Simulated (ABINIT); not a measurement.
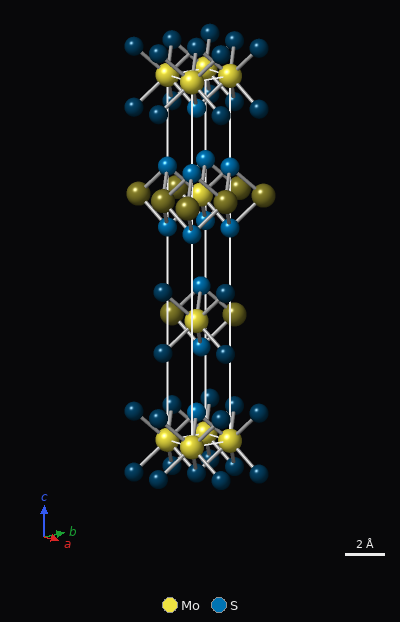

Fig. 1: The structure (ball-and-stick view of the cell 3 times as large as that of the calculation, set on its symmetry axes, seen slightly off an axis; neighbours outside the cell are drawn fainter). An atom can appear more than once, as a periodic image.

Berry calculation of MoS2

- system: MoS2 (R3m, 3 atoms in the cell)
- method: Kohn-Sham DFT of a periodic cell, LDA, PseudoDojo NC SR LDA v0.4 stringent, no spin polarisation (ABINIT 10.8.3)

The structure derives from an entry of the Crystallography Open Database. The geometry was changed: volume scaled by 1.08.

The program's output:
```
.Version 10.8.3 of ABINIT
 Symmetries : space group R3 m (#160); Bravais hR (rhombohedral)
================================================================================
 Values of the parameters that define the memory need of the present run
     intxc =       0    ionmov =       0      iscf =       7    lmnmax =       6
     lnmax =       6     mgfft =      60  mpssoang =       3    mqgrid =    3001
     natom =       3  nloc_mem =       1    nspden =       1   nspinor =       1
    nsppol =       1      nsym =       6    n1xccc =    2501    ntypat =       2
    occopt =       1   xclevel =       1
       mpw =        2126          nfft =      216000          nkpt =         512
================================================================================
================================================================================

--------------------------------------------------------------------------------
------------- Echo of variables that govern the present computation ------------
--------------------------------------------------------------------------------
 -outvars: echo values of preprocessed input variables --------
            acell      1.2437425474E+01  1.2437425474E+01  1.2437425474E+01 Bohr
              amu      9.59400000E+01  3.20660000E+01
         berryopt          -1
          chkprim           0
      chksymtnons           0
           diemac      6.00000000E+00
             ecut      2.34000000E+01 Hartree
                       outvar_i_n : Printing only first  50 k-points.
              ixc           7
                       outvar_i_n : Printing only first  50 k-points.
           kptopt           3
         kptrlatt        8    0    0      0    8    0      0    0    8
          kptrlen      4.90136662E+01
            natom           3
            nband          13
            ngfft          60      60      60
             nkpt         512
         npulayit           2
            nstep          80
             nsym           6
           ntypat           2
           prtden           0
        prtebands           0
           prteig           0
            prtwf           0
            rprim      2.4630130580E-01  1.4220212520E-01  9.5870444990E-01
                      -2.4630130580E-01  1.4220212520E-01  9.5870444990E-01
                       0.0000000000E+00 -2.8440425040E-01  9.5870444990E-01
          spgroup         160
           tolsym      1.00000000E-06
           tolvrs      1.00000000E-13
            typat      1  2  2
                       outvars : Printing only first  50 k-points.
           xangst      0.0000000000E+00  0.0000000000E+00  0.0000000000E+00
                       3.8735863330E-18 -1.6026482045E-16  7.8935738596E+00
                       1.3757096742E-17 -6.7965973174E-18  4.7323584290E+00
            xcart      0.0000000000E+00  0.0000000000E+00  0.0000000000E+00
                       7.3200172945E-18 -3.0285661826E-16  1.4916692749E+01
                       2.5997145129E-17 -1.2843707518E-17  8.9428613605E+00
             xred      0.0000000000E+00  0.0000000000E+00  0.0000000000E+00
                       4.1700000000E-01  4.1700000000E-01  4.1700000000E-01
                       2.5000000000E-01  2.5000000000E-01  2.5000000000E-01
            znucl       42.00000   16.00000

================================================================================

 chkinp: Checking input parameters for consistency.

================================================================================
== DATASET  1 ==================================================================

--- !DatasetInfo
iteration_state: {dtset: 1, }
dimensions: {natom: 3, nkpt: 512, mband: 13, nsppol: 1, nspinor: 1, nspden: 1, mpw: 2126, }
cutoff_energies: {ecut:  23.4, pawecutdg:  -1.0, }
electrons: {nelect:   2.60000000E+01, charge:   0.00000000E+00, occopt:   1.00000000E+00, tsmear:   1.00000000E-02, }
meta: {optdriver: 0, ionmov: 0, optcell: 0, iscf: 7, paral_kgb: 0, }
...

 Exchange-correlation functional for the present dataset will be:
  LDA: Perdew-Wang 92 LSD fit to Ceperley-Alder data - ixc=7
  J.P.Perdew and Y.Wang, PRB 45, 13244 (1992)

 Real(R)+Recip(G) space primitive vectors, cartesian coordinates (Bohr,Bohr^-1):
 R(1)=  3.0633541  1.7686283 11.9238151  G(1)=  0.1632198  0.0942350  0.0279553
 R(2)= -3.0633541  1.7686283 11.9238151  G(2)= -0.1632198  0.0942350  0.0279553
 R(3)=  0.0000000 -3.5372567 11.9238151  G(3)=  0.0000000 -0.1884700  0.0279553
 Unit cell volume ucvol=  3.8761473E+02 bohr^3
 Angles (23,13,12)=  2.85174998E+01  2.85174998E+01  2.85174998E+01 degrees

 getcut: wavevector=  0.0000  0.0000  0.0000  ngfft=  60  60  60
         ecut(hartree)=     23.400   => boxcut(ratio)=   2.21633

 getcut : COMMENT -
  Note that boxcut > 2.2 ; recall that boxcut=Gcut(box)/Gcut(sphere) = 2
  is sufficient for exact treatment of convolution.
  Such a large boxcut is a waste : you could raise ecut
  e.g. ecut=   28.735931 Hartrees makes boxcut=2

--- Pseudopotential description ------------------------------------------------
- pspini: atom type   1  psp file is ./Mo.upf
  42.00000  14.00000  180309                  znucl, zion, pspdat
12 -1012 2 -1 1602                            pspcod,pspxc,lmax,lloc,mmax
     nproj     2     2     2

- pspini: atom type   2  psp file is ./S.upf
  16.00000   6.00000  180309                  znucl, zion, pspdat
12 -1012 2 -1 1132                            pspcod,pspxc,lmax,lloc,mmax
     nproj     2     2     2

   8.62314590E+02                                ecore*ucvol(ha*bohr**3)
--------------------------------------------------------------------------------

  initberry: for direction 1, nkstr =   8, nstr =     64
  initberry: for direction 2, nkstr =   8, nstr =     64
  initberry: for direction 3, nkstr =   8, nstr =     64

================================================================================

--- !BeginCycle
iteration_state: {dtset: 1, }
solver: {iscf: 7, nstep: 80, nline: 4, wfoptalg: 0, }
tolerances: {tolvrs: 1.00E-13, }
...

     iter   Etot(hartree)      deltaE(h)  residm     vres2
 ETOT  1  -92.112082751826    -9.211E+01 9.226E-02 7.564E+03
 ETOT  2  -89.136864120858     2.975E+00 4.905E-02 9.861E+04
 ETOT  3  -92.518634071268    -3.382E+00 8.713E-02 5.457E+02
 ETOT  4  -92.556609920939    -3.798E-02 3.900E-02 3.770E+01
 ETOT  5  -92.558563851262    -1.954E-03 1.139E-03 2.207E-01
 ETOT  6  -92.558735023714    -1.712E-04 4.670E-04 3.305E-01
 ETOT  7  -92.558779805202    -4.478E-05 5.737E-05 1.142E-01
 ETOT  8  -92.558791819646    -1.201E-05 3.002E-05 1.785E-02
 ETOT  9  -92.558793955690    -2.136E-06 2.969E-06 9.336E-04
 ETOT 10  -92.558794384205    -4.285E-07 2.429E-06 4.754E-05
 ETOT 11  -92.558794485461    -1.013E-07 2.175E-07 1.067E-05
 ETOT 12  -92.558794512164    -2.670E-08 2.090E-07 6.690E-06
 ETOT 13  -92.558794519629    -7.465E-09 2.532E-08 1.330E-06
 ETOT 14  -92.558794521720    -2.090E-09 1.847E-08 9.634E-07
 ETOT 15  -92.558794522341    -6.211E-10 2.996E-09 1.674E-08
 ETOT 16  -92.558794522522    -1.807E-10 1.822E-09 2.089E-08
 ETOT 17  -92.558794522574    -5.257E-11 3.568E-10 1.791E-08
 ETOT 18  -92.558794522594    -1.953E-11 2.033E-10 1.249E-08
 ETOT 19  -92.558794522599    -5.102E-12 4.275E-11 2.423E-09
 ETOT 20  -92.558794522596     2.487E-12 2.451E-11 8.056E-11
 ETOT 21  -92.558794522602    -5.159E-12 5.106E-12 5.116E-11
 ETOT 22  -92.558794522600     1.336E-12 2.944E-12 3.981E-12
 ETOT 23  -92.558794522601    -5.969E-13 6.131E-13 6.015E-12
 ETOT 24  -92.558794522600     1.236E-12 3.542E-13 6.672E-13
 ETOT 25  -92.558794522600    -7.390E-13 7.365E-14 4.352E-13
 ETOT 26  -92.558794522601    -3.411E-13 4.254E-14 1.148E-13
 ETOT 27  -92.558794522599     1.592E-12 8.872E-15 3.076E-14

 At SCF step   27       vres2   =  3.08E-14 < tolvrs=  1.00E-13 =>converged.

 Computing the polarization (Berry phase) for reciprocal vector:
  0.12500  0.00000  0.00000 (in reduced coordinates)
  0.02040  0.01178  0.00349 (in cartesian coordinates - atomic units)
 Number of strings:    64
 Number of k points in string:    8

 Summary of the results
 Electronic Berry phase    -6.654106228E-01
            Ionic phase     2.000000000E-03
            Total phase    -6.634106228E-01
    Remapping in [-1,1]    -6.634106228E-01

           Polarization    -8.982853608E-03 (a.u. of charge)/bohr^2
           Polarization    -5.139518699E-01 C/m^2

 Computing the polarization (Berry phase) for reciprocal vector:
  0.00000  0.12500  0.00000 (in reduced coordinates)
 -0.02040  0.01178  0.00349 (in cartesian coordinates - atomic units)
 Number of strings:    64
 Number of k points in string:    8

 Summary of the results
 Electronic Berry phase    -6.654106259E-01
            Ionic phase     2.000000000E-03
            Total phase    -6.634106259E-01
    Remapping in [-1,1]    -6.634106259E-01

           Polarization    -8.982853648E-03 (a.u. of charge)/bohr^2
           Polarization    -5.139518723E-01 C/m^2

 Computing the polarization (Berry phase) for reciprocal vector:
  0.00000  0.00000  0.12500 (in reduced coordinates)
 -0.00000 -0.02356  0.00349 (in cartesian coordinates - atomic units)
 Number of strings:    64
 Number of k points in string:    8

 Summary of the results
 Electronic Berry phase    -6.654106245E-01
            Ionic phase     2.000000000E-03
            Total phase    -6.634106245E-01
    Remapping in [-1,1]    -6.634106245E-01

           Polarization    -8.982853630E-03 (a.u. of charge)/bohr^2
           Polarization    -5.139518712E-01 C/m^2

 Polarization in cartesian coordinates (a.u.):
 (the sum of the electronic and ionic Berry phase has been folded into [-1, 1])
     Electronic berry phase:        0.239045924E-10   0.128267324E-11  -0.614081411E-01
     Ionic:                        -0.813552346E-21   0.642469550E-21   0.184572169E-03
     Total:                         0.239045919E-10   0.128267217E-11  -0.612235689E-01

 Polarization in cartesian coordinates (C/m^2):
 (the sum of the electronic and ionic Berry phase has been folded into [-1, 1])
     Electronic berry phase:        0.136769567E-08   0.733878498E-10  -0.351345244E+01
     Ionic:                        -0.465472074E-19   0.367587452E-19   0.105602535E-01
     Total:                         0.136769564E-08   0.733877883E-10  -0.350289219E+01

 Cartesian components of stress tensor (hartree/bohr^3)
  sigma(1 1)=  7.80114993E-04  sigma(3 2)=  0.00000000E+00
  sigma(2 2)=  7.80114994E-04  sigma(3 1)=  0.00000000E+00
  sigma(3 3)=  7.38775579E-04  sigma(2 1)=  0.00000000E+00

--- !ResultsGS
iteration_state: {dtset: 1, }
comment   : Summary of ground state results
lattice_vectors:
- [  3.0633541,   1.7686283,  11.9238151, ]
- [ -3.0633541,   1.7686283,  11.9238151, ]
- [  0.0000000,  -3.5372567,  11.9238151, ]
lattice_lengths: [  12.43743,   12.43743,   12.43743, ]
lattice_angles: [ 28.517,  28.517,  28.517, ] # degrees, (23, 13, 12)
lattice_volume:   3.8761473E+02
convergence: {deltae:  1.592E-12, res2:  3.076E-14, residm:  8.872E-15, diffor: null, }
etotal    :  -9.25587945E+01
entropy   :   0.00000000E+00
fermie    :   2.69280819E-01
cartesian_stress_tensor: # hartree/bohr^3
- [  7.80114993E-04,   0.00000000E+00,   0.00000000E+00, ]
- [  0.00000000E+00,   7.80114994E-04,   0.00000000E+00, ]
- [  0.00000000E+00,   0.00000000E+00,   7.38775579E-04, ]
pressure_GPa:  -2.2546E+01
xred      :
- [  0.0000E+00,   0.0000E+00,   0.0000E+00, Mo]
- [  4.1700E-01,   4.1700E-01,   4.1700E-01,  S]
- [  2.5000E-01,   2.5000E-01,   2.5000E-01,  S]
cartesian_forces: # hartree/bohr
- [  1.86355684E-18,  -4.48177487E-18,   1.35859346E-03, ]
- [  3.70542830E-18,   7.57748919E-18,  -2.21373137E-02, ]
- [ -5.56898513E-18,  -3.09571432E-18,   2.07787202E-02, ]
force_length_stats: {min:   1.35859346E-03, max:   2.21373137E-02, mean:   1.47582091E-02, }
...

 Integrated electronic density in atomic spheres:
 ------------------------------------------------
 Atom  Sphere_radius  Integrated_density
    1        2.00000         10.45931339
    2        2.00000          3.87280753
    3        2.00000          3.87994781
================================================================================

 ----iterations are completed or convergence reached----

 Mean square residual over all n,k,spin=   65.476E-19; max=  88.718E-16
 reduced coordinates (array xred) for    3 atoms
       0.000000000000      0.000000000000      0.000000000000
       0.417000000000      0.417000000000      0.417000000000
       0.250000000000      0.250000000000      0.250000000000
 rms dE/dt=  2.0922E-01; max dE/dt=  2.6396E-01; dE/dt below (all hartree)
    1      -0.016199614979     -0.016199614979     -0.016199614979
    2       0.263961238346      0.263961238346      0.263961238346
    3      -0.247761616636     -0.247761616636     -0.247761616636

 cartesian coordinates (angstrom) at end:
    1      0.00000000000000     0.00000000000000     0.00000000000000
    2      0.00000000000000    -0.00000000000000     7.89357385961459
    3      0.00000000000000    -0.00000000000000     4.73235842902554

 cartesian forces (hartree/bohr) at end:
    1      0.00000000000000    -0.00000000000000     0.00135859345542
    2      0.00000000000000     0.00000000000000    -0.02213731367361
    3     -0.00000000000000    -0.00000000000000     0.02077872021819
 frms,max,avg= 1.0130601E-02 2.2137314E-02   0.000E+00  0.000E+00 -1.882E-10 h/b

 cartesian forces (eV/Angstrom) at end:
    1      0.00000000000000    -0.00000000000000     0.06986168438494
    2      0.00000000000000     0.00000000000000    -1.13834643824086
    3     -0.00000000000000    -0.00000000000000     1.06848475385592
 frms,max,avg= 5.2093644E-01 1.1383464E+00   0.000E+00  0.000E+00 -9.677E-09 e/A
 length scales= 12.437425474100 12.437425474100 12.437425474100 bohr
              =  6.581602118733  6.581602118733  6.581602118733 angstroms
 Fermi (or HOMO) energy (hartree) =   0.26928   Average Vxc (hartree)=  -0.40085
 Eigenvalues (hartree) for nkpt= 512  k points:
 kpt#   1, nband= 13, wtk=  0.00195, kpt=  0.0000  0.0000  0.0000 (reduced coord)
  -1.98871   -1.03752   -1.03149   -1.03149   -0.26432   -0.20917    0.03124    0.15391
   0.15391    0.19125    0.19125    0.22665    0.23297
 prteigrs : prtvol=0 or 1, do not print more k-points.

--- !EnergyTerms
iteration_state     : {dtset: 1, }
comment             : Components of total free energy in Hartree
kinetic             :  2.97264719248366E+01
hartree             :  2.79593407321959E+01
xc                  : -1.65392764964104E+01
Ewald energy        : -5.79688451334591E+01
psp_core            :  2.22466931688506E+00
local_psp           : -8.96245188364245E+01
non_local_psp       :  1.16633639697774E+01
total_energy        : -9.25587945225990E+01
total_energy_eV     : -2.51865310821683E+03
band_energy         : -8.99691121957134E+00
...

 Cartesian components of stress tensor (hartree/bohr^3)
  sigma(1 1)=  7.80114993E-04  sigma(3 2)=  0.00000000E+00
  sigma(2 2)=  7.80114994E-04  sigma(3 1)=  0.00000000E+00
  sigma(3 3)=  7.38775579E-04  sigma(2 1)=  0.00000000E+00

-Cartesian components of stress tensor (GPa)         [Pressure= -2.2546E+01 GPa]
- sigma(1 1)=  2.29517755E+01  sigma(3 2)=  0.00000000E+00
- sigma(2 2)=  2.29517755E+01  sigma(3 1)=  0.00000000E+00
- sigma(3 3)=  2.17355279E+01  sigma(2 1)=  0.00000000E+00

== END DATASET(S) ==============================================================
================================================================================

 -outvars: echo values of variables after computation  --------
            acell      1.2437425474E+01  1.2437425474E+01  1.2437425474E+01 Bohr
           etotal     -9.2558794523E+01
            fcart      1.8635568354E-18 -4.4817748672E-18  1.3585934554E-03
                       3.7054282963E-18  7.5774891899E-18 -2.2137313674E-02
                      -5.5689851317E-18 -3.0957143228E-18  2.0778720218E-02
            rprim      2.4630130580E-01  1.4220212520E-01  9.5870444990E-01
                      -2.4630130580E-01  1.4220212520E-01  9.5870444990E-01
                       0.0000000000E+00 -2.8440425040E-01  9.5870444990E-01
           strten      7.8011499310E-04  7.8011499359E-04  7.3877557874E-04
                       0.0000000000E+00  0.0000000000E+00  0.0000000000E+00
           xangst      0.0000000000E+00  0.0000000000E+00  0.0000000000E+00
                       3.8735863330E-18 -1.6026482045E-16  7.8935738596E+00
                       1.3757096742E-17 -6.7965973174E-18  4.7323584290E+00
             xred      0.0000000000E+00  0.0000000000E+00  0.0000000000E+00
                       4.1700000000E-01  4.1700000000E-01  4.1700000000E-01
                       2.5000000000E-01  2.5000000000E-01  2.5000000000E-01
 Calculation completed.
```

This output came from the following input.

Input file:
```
# Pseudopotentials
pp_dirpath "./"
pseudos "Mo.upf, S.upf"

# Structure
acell 12.4374254741 12.4374254741 12.4374254741
rprim
     0.2463013058     0.1422021252     0.9587044499
    -0.2463013058     0.1422021252     0.9587044499
     0.0000000000    -0.2844042504     0.9587044499
ntypat 2
znucl 42 16
natom 3
typat 1 2 2
chkprim 0
chksymtnons 0
tolsym 1.0e-6
xred
            0.0            0.0            0.0
   0.4170000000   0.4170000000   0.4170000000
            1/4            1/4            1/4

# Plane-wave basis
ecut 23.4

# k points
kptopt 3
ngkpt 8 8 8
nshiftk 1
shiftk 0.0 0.0 0.0
istwfk *1

# Exchange and correlation
ixc 7

# Bands and occupations
nband 13
occopt 1

# SCF cycle
nstep 80
diemac 6.0
npulayit 2
tolvrs 1.0e-13

# Output
iomode 3
prteig 0
prtebands 0
prtwf 0
prtden 0

# Berry phase
berryopt -1
rfdir 1 1 1
```

Launched with:
```bash
abinit run.abi > log 2>&1
```

Results in brief:

```csv
quantity,value
outcome,converged
space group (tolerance 0.01 Å),R3m (160)
electrons treated,26
free energy,−2518.6531 eV
Fermi energy,7.328 eV
pressure,−22.55 GPa
largest force (length of the vector),1.138 eV/Å
hardware,"1 thread of Intel Xeon (Granite Rapids), 32 GiB of memory available, shared host"
wall time,36 min
peak memory,0.35 GiB
```

Remarks:

Settings chosen away from the usual ones: ecut_ha set to 23.4 (from 36); npulayit set to 2. The settings depart from the standard set-up of this series, which can bear on the numbers. Points of doubt noted for this run: cutoff too low for stress.
